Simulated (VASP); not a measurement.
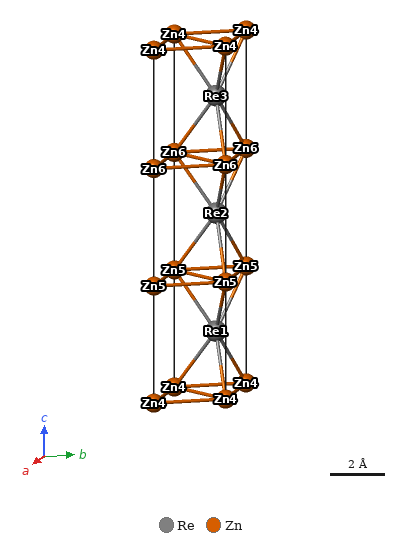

*The structure (ball-and-stick view of the cell of the calculation, seen slightly off an axis; atoms are numbered from 1 in the order of the input).*

Run report: ZnRe, single-point calculation

System: ZnRe (P1, 6 atoms in the cell).
Method: Kohn-Sham DFT of a periodic cell, PBE, VASP PAW PBE potentials, recommended, no spin polarisation (VASP 6.6.1).

The structure derives from a Materials Project entry. It belongs to a series of runs on one base structure; here: scf = ALGO=Normal IMIX=4 AMIX=0.2 BMIX=1.0 MAXMIX=-45 NELMDL=-5 EDIFF=1e-08 NELM=300 empty=6; supercell [1, 1, 3], atoms moved at random by about 0.05 A.

## INCAR
```
SYSTEM = ZnRe
PREC = Accurate ; ENCUT = 520
EDIFF = 1E-8 ; ISMEAR = 1
SIGMA = 0.1 ; LREAL = .FALSE.
LASPH = .TRUE. ; NELM = 300
ALGO = Normal ; ISIF = 2
LWAVE = .FALSE. ; LCHARG = .FALSE.
GGA = PE ; NBANDS = 34
IMIX = 4 ; AMIX = 0.2
BMIX = 1.0 ; MAXMIX = -45
NELMDL = -5
```

## KPOINTS
```
regular mesh
0
G
  7 7 2
  0 0 0
```

## POSCAR
```
ZnRe
1.0
    2.7482183437      0.0000000000      0.0000000000
   -1.3741091718      2.3800269008      0.0000000000
    0.0000000000      0.0000000000     13.4821980000
Re Zn
3 3
Direct
    0.3422840000      0.6770230000      0.1674020000
    0.3248140000      0.6780790000      0.5009930000
    0.3311340000      0.6739920000      0.8341450000
    0.0033900000      0.0003580000      0.0012170000
   -0.0090660000     -0.0020530000      0.3322610000
    0.0067870000      0.0005010000      0.6660160000
```

Launched with:
```bash
cat potpaw_PBE.64/Re/POTCAR potpaw_PBE.64/Zn/POTCAR > POTCAR
mpirun -np 1 vasp_std > vasp.out
```

## OSZICAR
```
N       E                     dE             d eps       ncg     rms          rms(c)
DAV:   1     0.441812230730E+03    0.44181E+03   -0.26342E+04  5468   0.240E+03
DAV:   2     0.899330660817E+01   -0.43282E+03   -0.41892E+03  6252   0.925E+02
DAV:   3    -0.369900031399E+02   -0.45983E+02   -0.43293E+02  5870   0.277E+02
DAV:   4    -0.413116741315E+02   -0.43217E+01   -0.40122E+01  6392   0.659E+01
DAV:   5    -0.417574853436E+02   -0.44581E+00   -0.42408E+00  6070   0.145E+01    0.424E+01
DAV:   6    -0.405007137993E+02    0.12568E+01   -0.18781E+00  5552   0.219E+01    0.298E+01
DAV:   7    -0.395048629370E+02    0.99585E+00   -0.63821E+00  5872   0.426E+01    0.454E+00
DAV:   8    -0.393430966391E+02    0.16177E+00   -0.48383E+00  6342   0.275E+01    0.356E+00
DAV:   9    -0.392552276157E+02    0.87869E-01   -0.17245E+00  6064   0.168E+01    0.210E+00
DAV:  10    -0.392085993281E+02    0.46628E-01   -0.93367E-01  6062   0.125E+01    0.139E+00
DAV:  11    -0.391889505536E+02    0.19649E-01   -0.22144E-01  6168   0.549E+00    0.687E-01
DAV:  12    -0.391850650024E+02    0.38856E-02   -0.42399E-02  6088   0.325E+00    0.531E-01
DAV:  13    -0.391843656874E+02    0.69931E-03   -0.16665E-02  6080   0.181E+00    0.155E-01
DAV:  14    -0.391839448794E+02    0.42081E-03   -0.71435E-03  6008   0.108E+00    0.814E-02
DAV:  15    -0.391839620475E+02   -0.17168E-04   -0.64615E-04  6112   0.395E-01    0.406E-02
DAV:  16    -0.391839695391E+02   -0.74916E-05   -0.83859E-05  6238   0.224E-01    0.172E-02
DAV:  17    -0.391839695108E+02    0.28354E-07   -0.28696E-05  5840   0.858E-02    0.110E-02
DAV:  18    -0.391839704630E+02   -0.95225E-06   -0.63244E-06  6592   0.416E-02    0.582E-03
DAV:  19    -0.391839705658E+02   -0.10278E-06   -0.18277E-06  5264   0.242E-02    0.431E-03
DAV:  20    -0.391839696929E+02    0.87294E-06   -0.14049E-06  5984   0.172E-02    0.209E-03
DAV:  21    -0.391839697347E+02   -0.41850E-07   -0.25875E-07  5576   0.113E-02    0.100E-03
DAV:  22    -0.391839697678E+02   -0.33097E-07   -0.93793E-08  4336   0.781E-03    0.103E-03
DAV:  23    -0.391839697272E+02    0.40633E-07   -0.24084E-08  3104   0.289E-03    0.553E-04
DAV:  24    -0.391839697264E+02    0.78035E-09   -0.47590E-09  2792   0.234E-03
   1 F= -.39183970E+02 E0= -.39182443E+02  d E =-.458032E-02
```

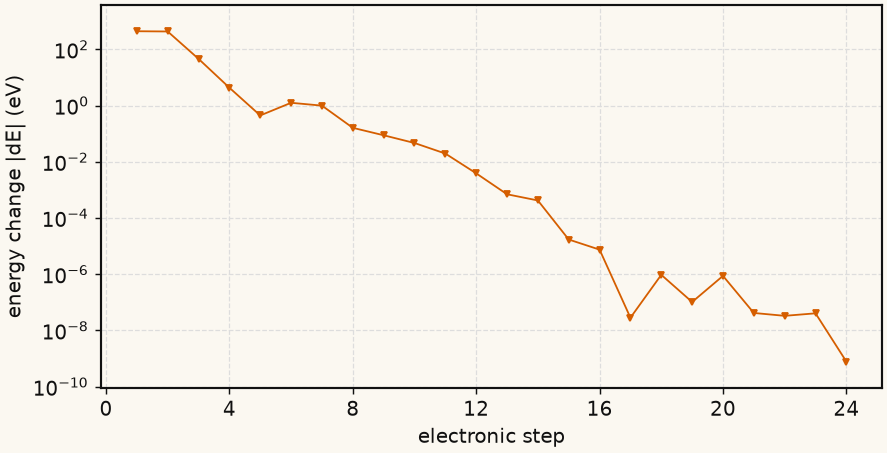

*Convergence of the self-consistent field: energy change |dE| against the electronic step.*

It takes 24 electronic steps. The density is held fixed in the first few steps, and dE rises again when its update begins.

## Parts of OUTCAR
```
SYSTEM = ZnRe
   PREC = Accurate
   ENCUT = 520
   EDIFF = 1E-8
   ISMEAR = 1
   LREAL = .FALSE.
   LASPH = .TRUE.
   NELM = 300
   ISIF = 2
   GGA = PE
   IMIX = 4
   AMIX = 0.2
   NELMDL = -5

 Found     50 irreducible k-points:

 Following reciprocal coordinates:
            Coordinates               Weight
  0.000000  0.000000  0.000000      1.000000
  0.142857  0.000000  0.000000      2.000000
  0.000000  0.142857  0.000000      2.000000
 -0.142857  0.142857  0.000000      2.000000
  0.285714  0.000000  0.000000      2.000000
  0.000000  0.285714  0.000000      2.000000
   k-points           NKPTS =     50   k-points in BZ     NKDIM =     50   number of bands    NBANDS=     34
   number of dos      NEDOS =    301   number of ions     NIONS =      6
   total plane-waves  NPLWV =  40000
   dimension x,y,z NGX =    20 NGY =   20 NGZ =  100
   dimension x,y,z NGXF=    40 NGYF=   40 NGZF=  200
   ions per type =               3   3
   NGX,Y,Z   is equivalent  to a cutoff of  12.10, 12.10, 12.33 a.u.
   NGXF,Y,Z  is equivalent  to a cutoff of  24.20, 24.20, 24.66 a.u.
 SYSTEM =  ZnRe
   PREC   = accura    normal or accurate (medium, high low for compatibility)
   ISTART =      0    job   : 0-new  1-cont  2-samecut
   ICHARG =      2    charge: 1-file 2-atom 10-const
   ISPIN  =      1    spin polarized calculation?
   LNONCOLLINEAR =      F non collinear calculations
   LSORBIT =      F    spin-orbit coupling
   LASPH  =      T    aspherical Exc in radial PAW
   ENCUT  =  520.0 eV  38.22 Ry    6.18 a.u.   5.11  5.11 25.07*2*pi/ulx,y,z
   NELM   =    300;   NELMIN=  2; NELMDL= -5     # of ELM steps
   EDIFF  = 0.1E-07   stopping-criterion for ELM
   LREAL  =      F    real-space projection
   EDIFFG = 0.1E-06   stopping-criterion for IOM
   NSW    =      0    number of steps for IOM
   IBRION =     -1    ionic relax: 0-MD 1-quasi-New 2-CG
   NFREE  =      0    steps in history (QN), initial steepest desc. (CG)
   ISIF   =      2    stress and relaxation
   ISYM   =      2    0-nonsym 1-usesym 2-fastsym
   POTIM  = 0.5000    time-step for ionic-motion
   TEBEG  =    0.0;   TEEND  =   0.0 temperature during run
   PSTRESS=    0.0 pullay stress
   NELECT =      57.0000    total number of electrons
   NUPDOWN=      -1.0000    fix difference up-down
   EMIN   =  10.00;   EMAX   =-10.00  energy-range for DOS
   EFERMI =   0.00;   METHOD = LEGACY
   ISMEAR =     1;   SIGMA  =   0.10  broadening in eV -4-tet -1-fermi 0-gaus
   EFERMI_NEDOS =   21; number of points for ismear=-14 and -15
   IALGO  =     38    algorithm
   IMIX   =      4    mixing-type and parameters
     AMIX     =   0.20;   BMIX     =  1.00
     AMIX_MAG =   0.80;   BMIX_MAG =  1.00
  volume/ion in A,a.u.               =      14.70        99.18
  Fermi-wavevector in a.u.,A,eV,Ry     =   1.415474  2.674858 27.260173  2.003566
  Thomas-Fermi vector in A             =   2.536909
   LORBIT       =      0    0 simple, 1 ext, 2 COOP (PROOUT), +10 PAW based schemes
   GGA     = PE    functional components
   LHFCALC =     F    Hartree Fock is set to
   AEXX    =    0.0000 exact exchange contribution
   IVDW    =     0    specifies the selected vdW correction
   LEPSILON=     F    determine dielectric tensor
   LRPA    =     F    only Hartree local field effects (RPA)
 non-spin polarized calculation
 Methfessel and Paxton  Order N= 1 SIGMA  =   0.10
  energy-cutoff  :      520.00
  volume of cell :       88.18
 maximum number of plane-waves:      2390
   NGX = 11   NGY = 11   NGZ = 51

 number of electron      56.9999997 magnetization

 Free energy of the ion-electron system (eV)
  ---------------------------------------------------
  ext. energy  EPLUGINS =         0.00000000
  ---------------------------------------------------
  free energy    TOTEN  =       -39.18396973 eV

  energy without entropy =      -39.17938940  energy(sigma->0) =      -39.18244295

 E-fermi :   5.4665     XC(G=0): -12.7858     alpha+bet :-11.2141

 val. band max:        5.4615480067   @ k =   0.2857   0.2857   0.5000
 cond. band min:       5.4735607091   @ k =  -0.2857  -0.4286   0.5000
 fundamental gap:      0.0120127023
 Fermi energy:         5.4664506655

 k-point     1 :       0.0000    0.0000    0.0000
  band No.  band energies     occupation
      1      -4.7358      2.00000
      2      -3.7641      2.00000
      3      -3.7201      2.00000
      4      -2.4130      2.00000
      5      -2.3842      2.00000
      6      -2.3758      2.00000
      7      -1.8197      2.00000
      8      -1.8192      2.00000
      9      -1.8176      2.00000
     10      -1.8171      2.00000
     11      -1.8059      2.00000
     12      -1.8055      2.00000
     13      -1.4310      2.00000
     14      -1.4255      2.00000
     15      -1.4250      2.00000
     16      -1.4213      2.00000
     17      -1.4195      2.00000
     18      -1.4133      2.00000
     19      -0.7553      2.00000
     20      -0.7271      2.00000
     21       0.5324      2.00000
     22       2.6377      2.00000
     23       2.6423      2.00000
     24       3.9799      2.00000
     25       4.3425      2.00000
     26       4.3481      2.00000
     27       4.4051      2.00000
     28       4.4060      2.00000
     29       4.4075      2.00000
     30       4.4090      2.00000
     31       7.1894     -0.00000
     32       7.2003     -0.00000
     33       7.2158     -0.00000
     34       7.2428     -0.00000

 k-point     2 :       0.1429    0.0000    0.0000
  band No.  band energies     occupation
      1      -4.0912      2.00000
      2      -3.1955      2.00000
      3      -3.1548      2.00000
      4      -2.2313      2.00000
      5      -2.1580      2.00000
      6      -2.1495      2.00000
      7      -1.8713      2.00000
      8      -1.8691      2.00000
      9      -1.8634      2.00000
     10      -1.7020      2.00000
     11      -1.7010      2.00000
     12      -1.6895      2.00000
     13      -1.5679      2.00000
     14      -1.5652      2.00000
     15      -1.5607      2.00000
     16      -1.4550      2.00000
     17      -1.4448      2.00000
     18      -1.4404      2.00000
     19      -0.3030      2.00000
     20      -0.2715      2.00000
     21       1.1162      2.00000
     22       2.9509      2.00000
     23       2.9610      2.00000
     24       3.3022      2.00000
     25       3.7847      2.00000
     26       3.8561      2.00000
     27       3.8592      2.00000
     28       5.0817      2.00000
     29       5.1386      2.00004
     30       5.1409      2.00004
     31       6.6195     -0.00000
     32       6.6280     -0.00000
     33       6.9386     -0.00000
     34       6.9527     -0.00000

 k-point     3 :       0.0000    0.1429    0.0000
  band No.  band energies     occupation
      1      -4.0921      2.00000
      2      -3.1953      2.00000
      3      -3.1553      2.00000
      4      -2.2331      2.00000
      5      -2.1589      2.00000
      6      -2.1500      2.00000
      7      -1.8711      2.00000
      8      -1.8704      2.00000
      9      -1.8623      2.00000
     10      -1.7011      2.00000
     11      -1.7009      2.00000
     12      -1.6893      2.00000
     13      -1.5668      2.00000
     14      -1.5644      2.00000
     15      -1.5580      2.00000
     16      -1.4570      2.00000
     17      -1.4468      2.00000
     18      -1.4444      2.00000
     19      -0.2981      2.00000
     20      -0.2685      2.00000
     21       1.1188      2.00000
     22       2.9531      2.00000
     23       2.9597      2.00000
     24       3.3105      2.00000
     25       3.7815      2.00000
     26       3.8557      2.00000
     27       3.8586      2.00000
     28       5.0837      2.00000
     29       5.1385      2.00004
     30       5.1410      2.00004
     31       6.6226     -0.00000
     32       6.6259     -0.00000
     33       6.9351     -0.00000
     34       6.9448     -0.00000

 k-point     4 :      -0.1429    0.1429    0.0000
  band No.  band energies     occupation
      1      -4.0902      2.00000
      2      -3.1948      2.00000
      3      -3.1552      2.00000
      4      -2.2293      2.00000
      5      -2.1572      2.00000
      6      -2.1485      2.00000
      7      -1.8703      2.00000
      8      -1.8693      2.00000
      9      -1.8643      2.00000
     10      -1.7026      2.00000
     11      -1.7018      2.00000
     12      -1.6896      2.00000
     13      -1.5704      2.00000
     14      -1.5661      2.00000
     15      -1.5624      2.00000
     16      -1.4480      2.00000
     17      -1.4417      2.00000
     18      -1.4407      2.00000
     19      -0.3068      2.00000
     20      -0.2779      2.00000
     21       1.1130      2.00000
     22       2.9529      2.00000
     23       2.9587      2.00000
     24       3.2912      2.00000
     25       3.7889      2.00000
     26       3.8568      2.00000
     27       3.8594      2.00000
     28       5.0792      2.00000
     29       5.1380      2.00003
     30       5.1414      2.00004
     31       6.6222     -0.00000
     32       6.6247     -0.00000
     33       6.9436     -0.00000
     34       6.9892     -0.00000

 k-point     5 :       0.2857    0.0000    0.0000
  band No.  band energies     occupation
      1      -2.6437      2.00000
      2      -2.4142      2.00000
      3      -2.3984      2.00000
      4      -2.1146      2.00000
      5      -2.1061      2.00000
      6      -2.0824      2.00000
      7      -1.8722      2.00000
      8      -1.7985      2.00000
      9      -1.7947      2.00000
     10      -1.5770      2.00000
     11      -1.5276      2.00000
     12      -1.4969      2.00000
     13      -1.4896      2.00000
     14      -1.4234      2.00000
     15      -1.4228      2.00000
     16      -1.4174      2.00000
     17      -1.1810      2.00000
     18      -1.1656      2.00000
     19       0.6893      2.00000
     20       0.7223      2.00000
     21       1.6776      2.00000
     22       2.2736      2.00000
     23       2.9228      2.00000
     24       2.9286      2.00000
     25       4.0664      2.00000
     26       4.2370      2.00000
     27       4.2435      2.00000
     28       6.1142     -0.00000
     29       6.1420     -0.00000
     30       6.3828     -0.00000
     31       6.3840     -0.00000
     32       6.6383     -0.00000
     33       7.0811     -0.00000
     34       7.1264     -0.00000

 k-point     6 :       0.0000    0.2857    0.0000
  band No.  band energies     occupation
      1      -2.6524      2.00000
      2      -2.4120      2.00000
      3      -2.4004      2.00000
      4      -2.1102      2.00000
      5      -2.1063      2.00000
      6      -2.0854      2.00000
      7      -1.8739      2.00000
      8      -1.7981      2.00000
      9      -1.7892      2.00000
     10      -1.5697      2.00000
     11      -1.5309      2.00000
     12      -1.4982      2.00000
     13      -1.4931      2.00000
     14      -1.4234      2.00000
     15      -1.4222      2.00000
     16      -1.4173      2.00000
     17      -1.1848      2.00000
     18      -1.1693      2.00000
     19       0.6965      2.00000
     20       0.7162      2.00000
     21       1.6854      2.00000
     22       2.2953      2.00000
     23       2.9335      2.00000
     24       2.9399      2.00000
     25       4.0621      2.00000
     26       4.2338      2.00000
     27       4.2430      2.00000
     28       6.1088     -0.00000
     29       6.1277     -0.00000
     30       6.3757     -0.00000
     31       6.3844     -0.00000
     32       6.6399     -0.00000
     33       7.0802     -0.00000
     34       7.1255     -0.00000

 [... further k-points ...]

------------------------ aborting loop because EDIFF is reached ----------------------------------------

  FORCE on cell =-STRESS in cart. coord.  units (eV):
  Direction    XX          YY          ZZ          XY          YZ          ZX
  --------------------------------------------------------------------------------------
  -------------------------------------------------------------------------------------
  Total       -0.7379444     -0.9600066     -1.1516432     -0.0612446      0.0240776     -0.0106210
  in kB      -13.4072715    -17.4417885    -20.9235200     -1.1127168      0.4374512     -0.1929658
  external PRESSURE =     -17.2575266 kB  Pullay stress =       0.0000000 kB

 VOLUME and BASIS-vectors are now :
 -----------------------------------------------------------------------------
  energy-cutoff  :      520.00
  volume of cell :       88.18
      direct lattice vectors                 reciprocal lattice vectors
     2.748218344  0.000000000  0.000000000     0.363872107  0.210081659  0.000000000
    -1.374109172  2.380026901  0.000000000     0.000000000  0.420163318  0.000000000
     0.000000000  0.000000000 13.482198000     0.000000000  0.000000000  0.074171882

 POSITION                                       TOTAL-FORCE (eV/Angst)
 -----------------------------------------------------------------------------------
      0.01037      1.61133      2.25695        -0.038368     -0.051483     -0.091976
     -0.03909      1.61385      6.75449         0.076301     -0.054723     -0.246284
     -0.01611      1.60412     11.24611         0.053537     -0.029259     -0.065111
      0.00882      0.00085      0.01641        -0.021581      0.036664     -0.064885
      1.35201      2.37514      4.47961         0.020960      0.055547      0.257608
      0.01796      0.00119      8.97936        -0.090847      0.043253      0.210647
 -----------------------------------------------------------------------------------
    total drift:                               -0.000455     -0.000060     -0.002439

  FREE ENERGIE OF THE ION-ELECTRON SYSTEM (eV)
  ---------------------------------------------------
  free  energy   TOTEN  =       -39.1839697264 eV

  energy  without entropy=      -39.1793894050  energy(sigma->0) =      -39.18244295
```

## CONTCAR
```
ZnRe
   1.00000000000000
     2.7482183437000001    0.0000000000000000    0.0000000000000000
    -1.3741091718000000    2.3800269007999999    0.0000000000000000
     0.0000000000000000    0.0000000000000000   13.4821980000000003
  Re              Zn
     3     3
Direct
     0.3422839999999994    0.6770229999999984    0.1674020000000027
     0.3248140000000035    0.6780789999999968    0.5009930000000011
     0.3311339999999987    0.6739919999999984    0.8341449999999995
     0.0033900000000031    0.0003579999999985    0.0012169999999969
     0.9909340000000029    0.9979470000000035    0.3322610000000026
     0.0067870000000028    0.0005009999999999    0.6660159999999991

  0.00000000E+00  0.00000000E+00  0.00000000E+00
  0.00000000E+00  0.00000000E+00  0.00000000E+00
  0.00000000E+00  0.00000000E+00  0.00000000E+00
  0.00000000E+00  0.00000000E+00  0.00000000E+00
  0.00000000E+00  0.00000000E+00  0.00000000E+00
  0.00000000E+00  0.00000000E+00  0.00000000E+00
```

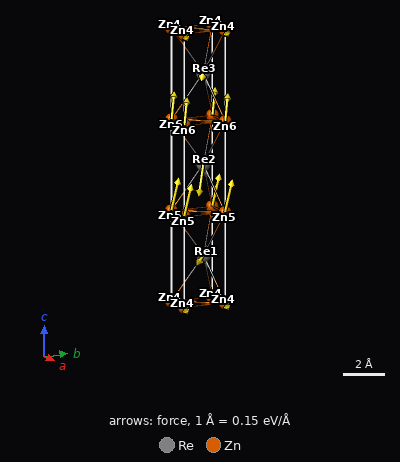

*Forces on the atoms as yellow arrows (ball-and-stick view of the cell of the calculation, seen slightly off an axis; atoms are numbered from 1 in the order of the input).*

The largest act on Zn5 (0.26 eV/Å); Re2 (0.26 eV/Å); Zn6 (0.23 eV/Å); Re1 (0.11 eV/Å), among others. The geometry is not a stationary point of this energy.

## Key numbers

```csv
quantity,value
outcome,converged
space group (tolerance 0.01 Å),P1 (1)
electrons treated,57
free energy,−39.1840 eV
Fermi energy,5.466 eV
gap on the k-point mesh,none (metallic)
pressure,−1.73 GPa
largest force (length of the vector),0.264 eV/Å
hardware,"1 thread of AMD EPYC (Zen 5), 450 GiB of memory available, shared host"
wall time,3.2 min
peak memory,0.23 GiB
```

## Notes

Spin–orbit coupling is left out, which matters for Re.
